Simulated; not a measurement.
# FeBiO₃: spin-wave dispersion

FeBiO₃, trigonal, space group R3c (No. 161); a = 5.588 Å and c = 13.867 Å. Magnons computed with PBE with a Hubbard term (U − J = 4.5 eV on Fe, a chosen value on which the result depends), from exchange couplings between the atomic moments.

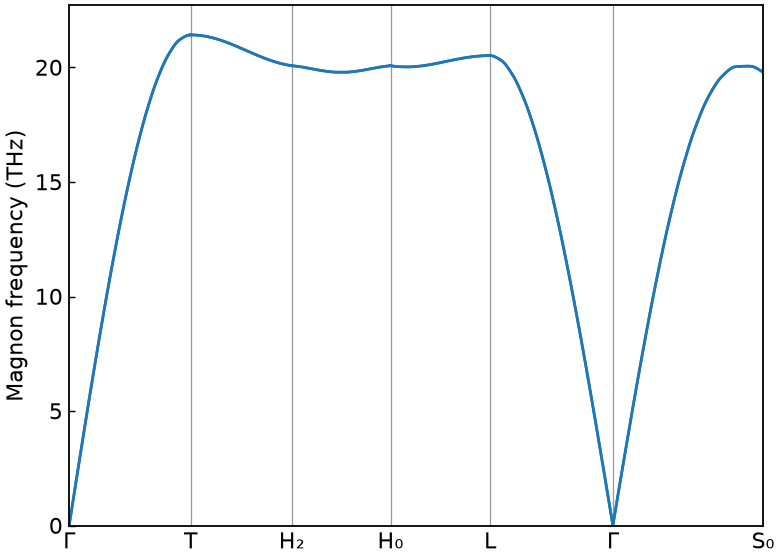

The order computed is antiferromagnetic, with moments of 3.80 μB on Fe. Of the magnetic orders that were compared for this material it has the lowest energy; the real crystal may still order differently. Two branches, one for each magnetic atom of the cell and coinciding, reach up to 21.42 THz, at T. From Γ towards T the energy starts out roughly in proportion to the wavevector, as it should in an antiferromagnet. Spin–orbit coupling, which would open a small gap at Γ, is left out.

Run time: 32 min on 4 threads of Arm Neoverse V2, shared host (SCF, exchange couplings and bands, from a saved state, PBE+U, spin-polarised, FeBiO3, 10 atoms, k-mesh 8×8×8, cutoff 420 eV). The earlier runs whose files it reads are not counted.
